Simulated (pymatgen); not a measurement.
# Cu₃Ge: powder lines when the lattice is scaled

Cu₃Ge (space group P6₃/mmc, No. 194), with a = 5.235 Å and c = 4.165 Å (computed by DFT). Kinematic patterns for Co Kα radiation (1.7903 Å), computed for this cell and for copies with all axes scaled by −2.0 % and −1.0 %.

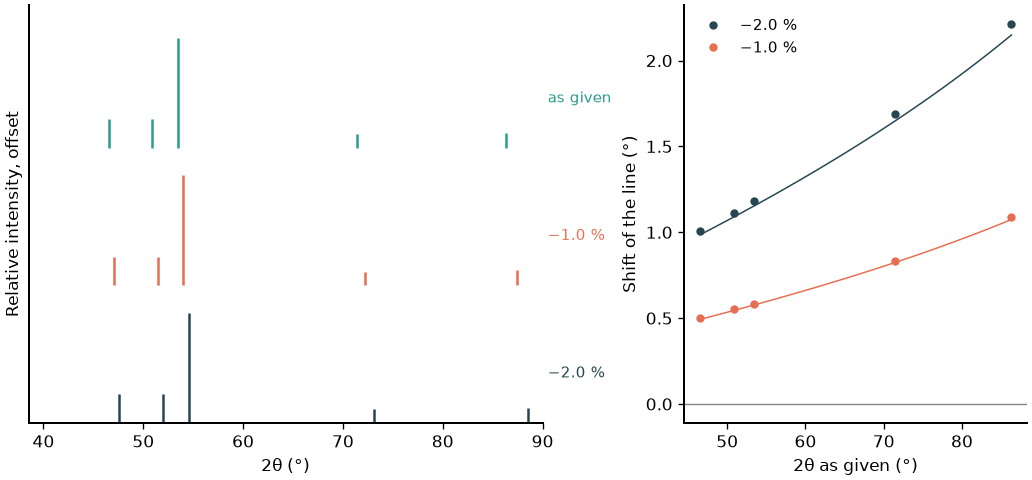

When every axis shrinks by 2.0 %, (200) at 46.52° moves by 1.01° and (220) at 86.31° by 2.21°. Differentiating Bragg's law gives Δ(2θ) = −2 tan θ · Δd/d (the curves on the right), so the same strain shifts lines at high angles most. That's why lattice constants are best taken from them. The run says nothing on whether this crystal structure is the stable one.

What the underlying runs cost (pymatgen, X-ray powder pattern, Cu3Ge): 3 runs, 1.3 s each, on 1 thread of Arm Neoverse V2, shared host.
